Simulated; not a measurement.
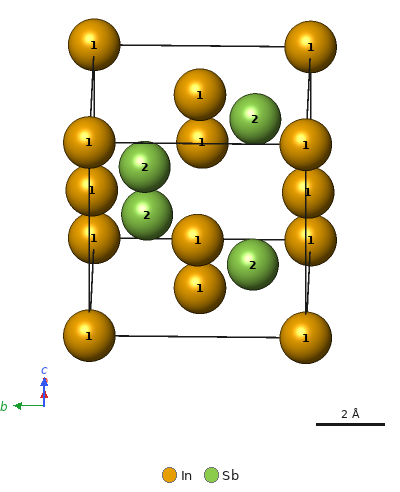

Fig. 1: The structure as given in the input (spheres-only view of the cell 4 times as large as that of the calculation, set on its symmetry axes, seen at an oblique angle; atoms are numbered from 1 in the order of the input). An atom can appear more than once, as a periodic image.

## Single-point calculation, with input and output: InSb

InSb (2 atoms in the cell), computed with DFT, PBEsol, all-electron LAPW, scalar-relativistic, no spin polarisation.

The structure derives from an entry of the Crystallography Open Database. Its volume is 0.96 times that of the source entry. It belongs to a series of runs on one base structure; here: functional pbesol, volume scaled by 0.96. Figures and captions count atoms from 1; the log counts them from 0 in places.

**Input file**
```yaml
crystal:
  lattice:
    - [0.0, 3.195323012, 3.195323012]
    - [3.195323012, 0.0, 3.195323012]
    - [3.195323012, 3.195323012, 0.0]
  atoms:
    - { symbol: In, position: [0.0, 0.0, 0.0] }
    - { symbol: Sb, position: [0.75, 0.75, 0.75] }
kpoints:
  mp_grid: { grid: [10, 10, 10] }
scf:
  occupations: { method: fermi_dirac, width: 0.03 }
hamiltonian:
  xc: pbesol
  pseudopotentials: { kind: all_electron, lapw: { basis_error: 0.00025 } }
output:
  forces: true
  stress: true
  eigenvalues: true
```

Machine: 1 thread of Arm Neoverse V1, 24 GiB of memory available, shared host.

Launched with:
```bash
dft run input.yaml --threads 1 --pin off --max-ram 2048MiB --backend cpu --events-out ev --progress --plain --runs-dir out
```

**Log**
```
LAPW: plane waves up to 8.943 Å⁻¹, error target 2.5e-4 eV per atom; small_component_spin mean_spin; In in spheres of 1.387 Å, 21 of its electrons in bands, Dirac shells []; Sb in spheres of 1.380 Å, 23 of its electrons in bands, Dirac shells [] (how accurate: hamiltonian.pseudopotentials.lapw.basis_error, Limitations)
Engine: dft, aarch64-unknown-linux-gnu
Pseudopotentials: kind: all_electron
Pseudopotential: In, LAPW, valence charge 21, lapw/all_electron/scalar/gaussian/In, Koelling and Harmon's equation, gaussian nucleus
Pseudopotential: Sb, LAPW, valence charge 23, lapw/all_electron/scalar/gaussian/Sb, Koelling and Harmon's equation, gaussian nucleus
Functional definition: PBEsol
  exchange = pbesol_x
  correlation = pbesol_c
Crystal: 2 atoms, lattice volume = 65.249 Å³
Basis set: ecut = 304.72898137849427 eV, 749 PW (Γ), exchange–correlation at level 2
Bands: 27, of which v1, the nominal top of the filled ones, is band 22 counted from 1 (21 counted from 0)
Symmetry: 24 space group operations
Space group: F-43m (ITA 216), of the structure as read, at distance tolerance 4.0e-5 Å
k-points: 47 of 1000 (time reversal used)
Non-local potential: In, projectors of the file, none
Non-local potential: Sb, projectors of the file, none
Initial density: superposition of atomic densities (chi_scale 0.1, normalization cell, long waves kept (reshape's long-wave potential 0.00 eV rms))
Initial wavefunctions: plane waves of lowest kinetic energy (no species holds an atomic orbital)
Functional: x = pbesol(κ = 0.804, μ = 0.12345679012345678), c = pbesol(β = 0.046)
iter 1 solved again at ethr=8.51e-4 eV; its pass at ethr=1.00e-1 eV (dr2=3.74e-1 eV) is discarded
SCF iter   1: F=—  HF=-336265.624764 eV  |F-HF|=—  |Δ(HF+E_count)|=         —  Δρ=1.98e-2  dr2=3.76e-1  ethr=8.51e-4  ⟨swp⟩=2.4  Hψ=8168  notcnv=0
preconditioner: auto → none  [insulator: Δε(μ)=0.151 eV  Ē_g=14.539 eV  σ=0.030 eV  W_gap=0.83  n_scr=14 (ndim 8)  ℏωp=19.5 eV  f_vac=0.130  D(μ)=0.02/eV (n_scr^D=0)  ε∞_Penn≈2.8]
SCF iter   2: F=—  HF=-336265.506226 eV  |F-HF|=—  |Δ(HF+E_count)|=   1.19e-1  Δρ=7.87e-3  dr2=4.33e-2  ethr=8.51e-4  ⟨swp⟩=2.2  Hψ=3773  notcnv=0
SCF iter   3: F=—  HF=-336265.494745 eV  |F-HF|=—  |Δ(HF+E_count)|=   1.15e-2  Δρ=3.17e-3  dr2=7.09e-3  ethr=9.84e-5  ⟨swp⟩=2.0  Hψ=3760  notcnv=0
iter 4 solved again at ethr=1.50e-7 eV; its pass at ethr=1.61e-5 eV (dr2=6.60e-5 eV) is discarded
SCF iter   4: F=—  HF=-336265.493206 eV  |F-HF|=—  |Δ(HF+E_count)|=         —  Δρ=3.51e-4  dr2=6.60e-5  ethr=1.50e-7  ⟨swp⟩=2.3  Hψ=6229  notcnv=0
the basis was enlarged: its passes take 531.2 KiB over the memory plan, 1 of 1 planned eigensolver slots
SCF iter   5: F=—  HF=-336265.493230 eV  |F-HF|=—  |Δ(HF+E_count)|=   2.42e-5  Δρ=7.33e-5  dr2=2.81e-6  ethr=1.50e-7  ⟨swp⟩=3.0  Hψ=3612  notcnv=0
SCF iter   6: F=—  HF=-336265.493235 eV  |F-HF|=—  |Δ(HF+E_count)|=   5.00e-6  Δρ=1.01e-5  dr2=6.32e-8  ethr=6.39e-9  ⟨swp⟩=3.0  Hψ=3712  notcnv=0
SCF iter   7: F=-336265.493235 eV  HF=-336265.493235 eV  |F-HF|=1.79e-8  |Δ(HF+E_count)|=   4.07e-8  Δρ=2.98e-6  dr2=1.06e-8  ethr=1.44e-10  ⟨swp⟩=3.0  Hψ=3692  notcnv=0
SCF 1 converged in 7 iterations: F = -336265.493235 eV  dr2 = 1.06e-8
```

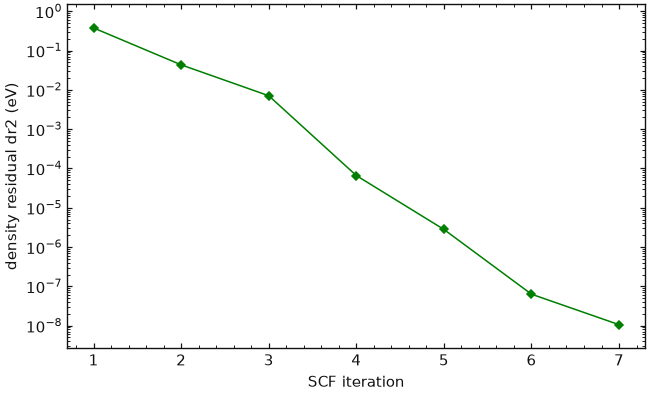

Fig. 2: Convergence of the self-consistent field: density residual dr2 against the SCF iteration. The residual falls at every step.

```
SCF converged after 7 iterations
Free energy (F): -336265.493235 eV
Harris-Foulkes:  -336265.493235 eV  (|F-HF|=1.79e-8)
Internal energy: -336265.493084 eV  (E = F + TS)
E sigma→0 (E₀):  -336265.493160 eV
Entropy (-TS):   -0.000151 eV (-0.076 meV/atom)
Fermi energy:    10.350644 eV
--- Per-component energies (eV) ---
  E_band       = -1556.061127
  E_kinetic    = 353677.480613
  E_xc         = -8846.757006
  E_electrostatic = -681096.216691  (all electrons and nuclei)
  E_smearing   = -0.000151  (= −TS)
  E_closure    = 0.000000  (closes the sum)
  E_atoms      = -336257.859934  (free atoms, spherical and without spin; not in F)
  Σ components = -336265.493235   (vs F -336265.493235, Δ=0.00e0)
  Basis errors (estimates in eV, not in F): energy 1.0e-4 per atom: plane waves 9.2e-5 (5.6e-5 summed), levels above the bands 1.1e-101, relativity 6.3e-9, radial functions 1.1e-5, core shells 1.8e-7; eigenvalues (radial functions only) 2.7e-7; not estimated: angular momenta, meshes, grids; target (lapw.basis_error) 2.5e-4; muffin-tin radii In 1.387 Å, Sb 1.380 Å
--- Forces (eV/Å), atoms counted from 1 ---
  atom   1  In     0.00000000    -0.00000000    -0.00000000
  atom   2  Sb    -0.00000000     0.00000000     0.00000000
  max |Σ_I F_I| component: 9.25e-18 eV/Å
--- Stress (GPa, compression-positive) ---
        2.957885      -0.000000      -0.000000
       -0.000000       2.957885       0.000000
       -0.000000       0.000000       2.957885
  P = ⅓ Tr σ = 2.9579 GPa (29.579 kbar)
--- Band table (eV; the first three rows and the last of 47) ---
  k-point 0: bands = ["-133.3056", "-105.0346", "-86.3321", "-86.3321", "-86.3321", "-63.5582", "-63.5582", "-63.5582", "-18.2679", "-18.2679", "-18.2679", "-18.2474", "-18.2474", "-4.3141", "-4.3141", "-4.3141", "-4.2149", "-4.2149", "-0.7015", "10.2909", "10.3217", "10.3217", "10.3217", "13.2605", "13.2605", "13.2605", "15.9378"]
  k-point 1: bands = ["-133.3056", "-105.0346", "-86.3321", "-86.3321", "-86.3321", "-63.5582", "-63.5582", "-63.5582", "-18.2679", "-18.2677", "-18.2677", "-18.2474", "-18.2474", "-4.3200", "-4.3115", "-4.3115", "-4.2152", "-4.2152", "-0.6043", "8.8458", "10.1694", "10.1694", "11.2544", "13.4683", "13.4683", "13.4904", "16.5068"]
  k-point 2: bands = ["-133.3056", "-105.0346", "-86.3321", "-86.3321", "-86.3321", "-63.5582", "-63.5582", "-63.5582", "-18.2679", "-18.2674", "-18.2674", "-18.2472", "-18.2472", "-4.3352", "-4.3051", "-4.3051", "-4.2156", "-4.2156", "-0.3233", "7.3229", "9.8459", "9.8459", "11.3260", "13.8738", "13.8738", "14.4734", "17.1830"]
  k-point 46: bands = ["-133.3056", "-105.0346", "-86.3321", "-86.3321", "-86.3321", "-63.5582", "-63.5582", "-63.5582", "-18.2683", "-18.2668", "-18.2653", "-18.2474", "-18.2458", "-4.3995", "-4.2750", "-4.2645", "-4.2280", "-4.2133", "1.4769", "4.3170", "7.3151", "7.4313", "13.4909", "13.5163", "15.4179", "15.7278", "19.5463"]
```

**Summary**

- outcome: converged
- space group (tolerance 0.01 Å): F-43m (216)
- electrons in bands (core shells apart): 44
- free energy: −336265.4932 eV
- Fermi energy: 10.351 eV
- pressure: 2.96 GPa
- largest force (length of the vector): under 0.001 eV/Å
- wall time: 38 s
- peak memory: 0.42 GiB
